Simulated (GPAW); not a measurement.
## PbSe (Clausthalite): optical spectrum from first principles

Aim: the dielectric function of PbSe (Clausthalite), and the optical constants that follow from it.

Method: DFT, LDA, plane-wave PAW (GPAW data sets), scalar-relativistic, RPA, optical limit, in GPAW 26.7.0.

## 1. Set-up

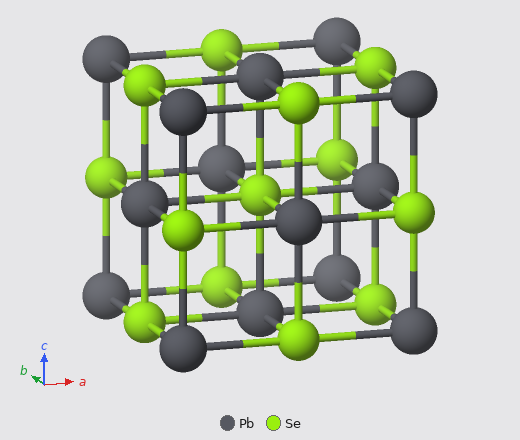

Start, viewed slightly off an axis; lead dark grey, selenium green. This picture shows the conventional cell, with its axes. Some periodic images of atoms are drawn too.

Structure file:

```cif
data_structure
_symmetry_space_group_name_H-M 'Fm-3m'
_symmetry_Int_Tables_number 225
_cell_length_a 6.1213
_cell_length_b 6.1213
_cell_length_c 6.1213
_cell_angle_alpha 90.000
_cell_angle_beta 90.000
_cell_angle_gamma 90.000
_cell_volume 229.37
loop_
_atom_site_label
_atom_site_type_symbol
_atom_site_symmetry_multiplicity
_atom_site_Wyckoff_symbol
_atom_site_fract_x
_atom_site_fract_y
_atom_site_fract_z
_atom_site_occupancy
Pb1 Pb 4 a 0.00000 0.00000 0.00000 1
Se1 Se 4 b 0.50000 0.00000 0.00000 1
```

## 2. Ground state

The self-consistent density comes first; it also tells whether there is a gap, which decides the occupations and the need for a Drude term.

This step: DFT, LDA, plane-wave PAW (GPAW data sets), scalar-relativistic, ground state (GPAW 26.7.0).

gs.py reads:

```python
from ase import Atoms
from ase.dft.bandgap import bandgap
from gpaw import GPAW, PW, FermiDirac

atoms = Atoms(['Pb', 'Se'],
              cell=[[0.000000000000, 3.060650000000, 3.060650000000],
                    [3.060650000000, 0.000000000000, 3.060650000000],
                    [3.060650000000, 3.060650000000, 0.000000000000]],
              scaled_positions=[[0.000000000000, 0.000000000000, 0.000000000000],
                                [0.500000000000, 0.500000000000, 0.500000000000]],
              pbc=[True, True, True])
atoms.calc = GPAW(mode=PW(450), xc='LDA', kpts={'size': (6, 6, 6), 'gamma': True},
                  occupations=FermiDirac(0.05), maxiter=150, txt='gs.txt')
print('energy (eV)', atoms.get_potential_energy())
print('Fermi level (eV)', atoms.calc.get_fermi_level())
print('valence electrons', atoms.calc.get_number_of_electrons())
print('gap (eV)', bandgap(atoms.calc, output=None)[0])
print('direct gap (eV)', bandgap(atoms.calc, direct=True, output=None)[0])
atoms.calc.write('gs.gpw')
```

Run with:

```
> OMP_NUM_THREADS=1 python gs.py
```

Numbers of over 12 decimals in the logs are rounded to 6 here.

The log of the run:

```text
__  _  _
 | _ |_)|_||  |
 |__||  | ||/\| - 26.7.0

Versions:
  Python: 3.12.14
  ASE:    3.29.0
  Numpy:  2.5.5
  Scipy:  1.18.1
  Libxc:  7.0.0

Input parameters:
  mode=PW(ecut=450.000000),
  kpts=MonkhorstPack(size=(6, 6, 6), gamma=True),
  maxiter=150,
  occupations=Occupations(name='fermi-dirac', width=0.05, fixmagmom=False),
  xc=XC(name='LDA')

Diagonalizing LCAO Hamiltonian
Converting LCAO to pw mode

                Se

       Pb

Atoms  # Å, Bohr magnetons
|   | symbol |        x |        y |        z |    initial magnetic moments |
| 0 |     Pb | 0.000000 | 0.000000 | 0.000000 | ( 0.0000,  0.0000,  0.0000) |
| 1 |     Se | 3.060650 | 3.060650 | 3.060650 | ( 0.0000,  0.0000,  0.0000) |

Unit cell  # Å
| periodic |        x |        y |        z |  lengths |    angles |
|      yes | 0.000000 | 3.060650 | 3.060650 | 4.328413 | 60.000000 |
|      yes | 3.060650 | 0.000000 | 3.060650 | 4.328413 | 60.000000 |
|      yes | 3.060650 | 3.060650 | 0.000000 | 4.328413 | 60.000000 |

Number of symmetries: 48
Symmetry operations  # r_c * U_cc + t_c -> r_c
|    | kind |            matrix            |
|  0 |  σ   |  1, 0, 0,  1, 0,-1,  1,-1, 0 |
|  1 |  C2  |  1, 0, 0,  1,-1, 0,  1, 0,-1 |
|  2 |  E   |  1, 0, 0,  0, 1, 0,  0, 0, 1 |
|  3 |  σ   |  1, 0, 0,  0, 0, 1,  0, 1, 0 |
|  4 |  C4  |  1, 0,-1,  1, 0, 0,  1,-1, 0 |
|  5 |  S6  |  1, 0,-1,  1,-1, 0,  1, 0, 0 |
|  6 |  σ   |  1, 0,-1,  0, 1,-1,  0, 0,-1 |
|  7 |  C3  |  1, 0,-1,  0, 0,-1,  0, 1,-1 |
|  8 |  S6  |  1,-1, 0,  1, 0, 0,  1, 0,-1 |
|  9 |  C4  |  1,-1, 0,  1, 0,-1,  1, 0, 0 |
| 10 |  C3  |  1,-1, 0,  0,-1, 1,  0,-1, 0 |
| 11 |  σ   |  1,-1, 0,  0,-1, 0,  0,-1, 1 |
| 12 |  σ   |  0, 1, 0,  1, 0, 0,  0, 0, 1 |
| 13 |  C4  |  0, 1, 0,  0, 1,-1, -1, 1, 0 |
| 14 |  C3  |  0, 1, 0,  0, 0, 1,  1, 0, 0 |
| 15 |  S6  |  0, 1, 0, -1, 1, 0,  0, 1,-1 |
| 16 |  C2  |  0, 1,-1,  1, 0,-1,  0, 0,-1 |
| 17 |  σ   |  0, 1,-1,  0, 1, 0, -1, 1, 0 |
| 18 |  S4  |  0, 1,-1,  0, 0,-1,  1, 0,-1 |
| 19 |  C4  |  0, 1,-1, -1, 1, 0,  0, 1, 0 |
| 20 |  C3  |  0, 0, 1,  1, 0, 0,  0, 1, 0 |
| 21 |  σ   |  0, 0, 1,  0, 1, 0,  1, 0, 0 |
| 22 |  S6  |  0, 0, 1,  0,-1, 1, -1, 0, 1 |
| 23 |  C4  |  0, 0, 1, -1, 0, 1,  0,-1, 1 |
| 24 |  S4  |  0, 0,-1,  1, 0,-1,  0, 1,-1 |
| 25 |  C3  |  0, 0,-1,  0, 1,-1,  1, 0,-1 |
| 26 |  C2  |  0, 0,-1,  0,-1, 0, -1, 0, 0 |
| 27 |  S6  |  0, 0,-1, -1, 0, 0,  0,-1, 0 |
| 28 |  S4  |  0,-1, 1,  1,-1, 0,  0,-1, 0 |
| 29 |  C4  |  0,-1, 1,  0, 0, 1, -1, 0, 1 |
| 30 |  C2  |  0,-1, 1,  0,-1, 0,  1,-1, 0 |
| 31 |  σ   |  0,-1, 1, -1, 0, 1,  0, 0, 1 |
| 32 |  C3  |  0,-1, 0,  1,-1, 0,  0,-1, 1 |
| 33 |  S6  |  0,-1, 0,  0, 0,-1, -1, 0, 0 |
| 34 |  S4  |  0,-1, 0,  0,-1, 1,  1,-1, 0 |
| 35 |  C2  |  0,-1, 0, -1, 0, 0,  0, 0,-1 |
| 36 |  C2  | -1, 1, 0,  0, 1, 0,  0, 1,-1 |
| 37 |  S6  | -1, 1, 0,  0, 1,-1,  0, 1, 0 |
| 38 |  S4  | -1, 1, 0, -1, 0, 1, -1, 0, 0 |
| 39 |  C3  | -1, 1, 0, -1, 0, 0, -1, 0, 1 |
| 40 |  S6  | -1, 0, 1,  0, 0, 1,  0,-1, 1 |
| 41 |  C2  | -1, 0, 1,  0,-1, 1,  0, 0, 1 |
| 42 |  C3  | -1, 0, 1, -1, 1, 0, -1, 0, 0 |
| 43 |  S4  | -1, 0, 1, -1, 0, 0, -1, 1, 0 |
| 44 |  C2  | -1, 0, 0,  0, 0,-1,  0,-1, 0 |
| 45 |  i   | -1, 0, 0,  0,-1, 0,  0, 0,-1 |
| 46 |  σ   | -1, 0, 0, -1, 1, 0, -1, 0, 1 |
| 47 |  C2  | -1, 0, 0, -1, 0, 1, -1, 1, 0 |

BZ-sampling:
  Number of BZ points: 216
  Number of IBZ points: 16

  Monkhorst-Pack size: [6, 6, 6]
  Monkhorst-Pack shift: [0.083333, 0.083333, 0.083333]

K-points  # in reciprocal-cell coordinates
|     |                                coordinates |     weight |
|   0 | (  0.00000000,   0.00000000,   0.00000000) | 0.00462963 |
|   1 | (  0.16666667,   0.16666667,   0.00000000) | 0.02777778 |
|   2 | (  0.16666667,   0.16666667,   0.16666667) | 0.03703704 |
|   3 | (  0.33333333,   0.16666667,   0.16666667) | 0.05555556 |
|   4 | (  0.33333333,   0.33333333,  -0.33333333) | 0.05555556 |
|   5 | (  0.33333333,   0.33333333,   0.00000000) | 0.02777778 |
|   6 | (  0.33333333,   0.33333333,   0.16666667) | 0.11111111 |
|   7 | (  0.33333333,   0.33333333,   0.33333333) | 0.03703704 |
|   8 | (  0.50000000,   0.33333333,  -0.33333333) | 0.11111111 |
|   9 | (  0.50000000,   0.33333333,  -0.16666667) | 0.05555556 |
| ... |                                            |            |
|  15 | (  0.50000000,   0.50000000,   0.50000000) | 0.01851852 |

Plane wave coefficients: 1260
Cutoff: 450.000000 eV

Spin-components: 1 (collinear spins)
Bands:           13
Projectors:      11
Spin-degeneracy: 2
Datatype:        complex128

Parallelization:
  kpt:    1
  domain: 1
  band:   1

Density:
  Valence electrons: 20.0
  Components: 1
  Grid points: [24 24 24]
  Charge: 0.0  # |e|

Potential:
  Grid points: [24 24 24]

species:
  Pb:
    name:    Lead
    id:
    Z:       82.0
    valence: 14
    core:    68
    charge:  0.0  # [|e|]
    compensation charges:
      type: gauss
      rc: 0.38  # [Å]
      lmax: 2
    cutoffs:
      filter: 2.36  # [Å]
      core: 2.43  # [Å]
    projectors
    | kind |    occ | energy [eV] | rcut [Å] |
    |   6s |  2.000 |     -12.249 |    1.259 |
    |   6p |  2.000 |      -3.713 |    1.275 |
    |   5d | 10.000 |     -21.326 |    1.217 |
    |    s |        |      14.962 |    1.259 |
    |    p |        |      23.498 |    1.275 |
    |    d |        |       5.885 |    1.217 |

    Using partial waves for Pb as LCAO basis

  Se:
    name:    Selenium
    id:
    Z:       34.0
    valence: 6
    core:    28
    charge:  0.0  # [|e|]
    compensation charges:
      type: gauss
      rc: 0.27  # [Å]
      lmax: 2
    cutoffs:
      filter: 1.77  # [Å]
      core: 2.67  # [Å]
    projectors
    | kind |    occ | energy [eV] | rcut [Å] |
    |   4s |  2.000 |     -17.472 |    0.847 |
    |   4p |  4.000 |      -6.656 |    1.005 |
    |    s |        |       9.739 |    0.847 |
    |    p |        |      20.555 |    1.005 |
    |    d |        |       0.000 |    0.847 |

    Using partial waves for Se as LCAO basis

Reference energy: -632988.107271  # eV

eigensolver:
  PPCG
  Converge bands: occupied
  niter=2

density mixing:
  MSR1-Mixer
  Pratt-step length: 0.05
  Maximum mixing coefficient: 0.75
  Old densities: 10
  SVD Regularization: 0.005
  Good broyden scale: 1.0
  Trust region scale: 1.0
  Backstep threshold: 4.0
  History deletion threshold: 6.0
  Fourier metric: weight=20.0, sigma=0.015

occupation numbers:
  Fermi-Dirac:
    width: 0.0500  # eV

poisson solver:
  ecut: 3600.000000  # eV

xc functional:
  name: None

convergence criteria:
- Maximum [total energy] change in last 3 cyles: 0.0005 eV / valence electron
- Maximum integral of absolute [dens]ity change: 0.0001 electrons / valence electron
- Maximum integral of absolute [eigenst]ate change: 4e-08 eV^2 / valence electron
maximum number of iterations: 150

SCF iterations
|iter     |      energy | eigst |  dens |
|iter:   1||   -9.922022 | -0.10 |       |
|iter:   2||   -9.866743 | -1.89 | -1.25 |
|iter:   3||   -9.676563 | -1.72 | -1.30 |
|iter:   4||   -9.673309 | -3.66 | -1.88 |
|iter:   5||   -9.672964c| -4.60 | -2.31 |
|iter:   6||   -9.672969c| -5.49 | -3.28 |
|iter:   7||   -9.672970c| -6.52 | -3.87 |
|iter:   8||   -9.672970c| -7.39 | -4.41c|
|iter:   9||   -9.672970c| -7.56c| -5.16c|

Converged in 9 steps
SCF loop duration: 6.824 s (0.758 s/step)
Energy contributions relative to reference atoms: (reference = -632988.107271)

Energy contributions:
  Kinetic:          14.814173
  Coulomb:         -15.500721
  Zero:             -0.058242
  External:          0.000000
  Xc:               -8.927284
  Entropy:          -0.001793
  Spinorbit:         0.000000
  ----------------------------
  Free energy:      -9.673866
  Extrapolated:     -9.672970

dipole moment: (-25.972179, -25.972179, -25.972179)  # |e|*Ang

Fermi level: 5.842
Eigenvalues  # (at kpt = [0.000, 0.000, 0.000])
| band index |      eig [eV] | occ [0-2] |
|          0 |       -10.967 |     2.000 |
|        ... |               |           |
|          2 |       -10.958 |     2.000 |
|          3 |       -10.958 |     2.000 |
|          4 |       -10.958 |     2.000 |
|          5 |        -7.862 |     2.000 |
|          6 |        -0.617 |     2.000 |
|          7 |         3.891 |     2.000 |
|          8 |         3.891 |     2.000 |
|          9 |         3.891 |     2.000 |
|         10 |        10.340 |     0.000 |
|         11 |        10.340 |     0.000 |
|         12 |        10.340 |     0.000 |

Gap: 0.146 eV
Transition (v -> c):
  (s=0, k=15, n=9, [0.50, 0.50, 0.50]) -> (s=0, k=15, n=10, [0.50, 0.50, 0.50])
No difference between direct/indirect transitions

--- standard output ---
energy (eV) -9.672970
Fermi level (eV) 5.842060
valence electrons 20.0
gap (eV) 0.145982
direct gap (eV) 0.145982
```

It took 11 s on 1 thread of Intel Xeon Platinum 8175M at 2.50GHz (Skylake/Cascade Lake), shared host; peak memory 0.14 GiB.

Numbers from this step:

- energy: -9.673 eV
- Fermi energy: 5.842 eV
- electrons: 20

The gap, 0.15 eV, is so small that the occupations stay smeared, and the carriers that the smearing makes get a Drude term.

## 3. Bands for the response

At the fixed density, many empty bands are solved on the mesh of the response, since the spectrum sums over them.

This step: DFT, LDA, plane-wave PAW (GPAW data sets), scalar-relativistic, bands at fixed density (GPAW 26.7.0).

nscf.py reads:

```python
from ase.dft.bandgap import bandgap
from gpaw import GPAW, FermiDirac

calc = GPAW('gs.gpw').fixed_density(kpts={'size': (16, 16, 16), 'gamma': True}, nbands=45, convergence={'bands': 39},
                                    occupations=FermiDirac(0.05), txt='nscf.txt')
print('gap (eV)', bandgap(calc, output=None)[0])
print('direct gap (eV)', bandgap(calc, direct=True, output=None)[0])
print('top band over the Fermi level (eV)', min(calc.get_eigenvalues(kpt=k)[38] for k in range(len(calc.get_ibz_k_points()))) - calc.get_fermi_level())
calc.write('full.gpw', mode='all')
```

Run with:

```
> OMP_NUM_THREADS=1 python nscf.py
```

The log of the run:

```text
Diagonalizing LCAO Hamiltonian
Converting LCAO to pw mode
convergence criteria:
- Maximum integral of absolute [eigenst]ate change: 4e-08 eV^2 / valence electron
maximum number of iterations: 150

SCF iterations
|iter     |      energy | eigst |  dens |
|iter:   1||             | +3.62 |       |
|iter:   2||             | +2.24 |       |
|iter:   3||             | +1.36 |       |
|iter:   4||             | +0.44 |       |
|iter:   5||             | -0.30 |       |
|iter:   6||             | -1.07 |       |
|iter:   7||             | -1.73 |       |
|iter:   8||             | -2.47 |       |
|iter:   9||             | -3.16 |       |
|iter:  10||             | -3.88 |       |
|iter:  11||             | -4.55 |       |
|iter:  12||             | -5.23 |       |
|iter:  13||             | -5.88 |       |
|iter:  14||             | -6.48 |       |
|iter:  15||             | -7.01 |       |
|iter:  16||             | -7.49c|       |
SCF steps: 16
  __  _  _
 | _ |_)|_||  |
 |__||  | ||/\| - 26.7.0

Versions:
  Python: 3.12.14
  ASE:    3.29.0
  Numpy:  2.5.5
  Scipy:  1.18.1
  Libxc:  7.0.0

Input parameters:
  mode=PW(ecut=450.000000),
  convergence={'bands': 39},
  gpts=array([24, 24, 24]),
  kpts=MonkhorstPack(size=(16, 16, 16), gamma=True),
  maxiter=150,
  nbands=45,
  occupations=Occupations(name='fermi-dirac', width=0.05, fixmagmom=False),
  parallel={},
  xc=XC(name='LDA')

--- standard output ---
gap (eV) 0.145982
direct gap (eV) 0.145982
top band over the Fermi level (eV) 29.283702
```

Elapsed: 4.6 min, on 1 thread; peak memory 0.32 GiB.

(Continued in part 2 of 2.)

[Machine, clock and banner lines and Python warnings are left out of the logs.]

[Logs are printed without paths, hosts, clocks, repeated set-up lines and the standing remarks that a program may print on its own settings, such as how far it seeks lower states.]

[Hosts, paths, dates, database ids (printed as entryN), source tags and the programs' standing remarks are cut or masked in the printed files.]
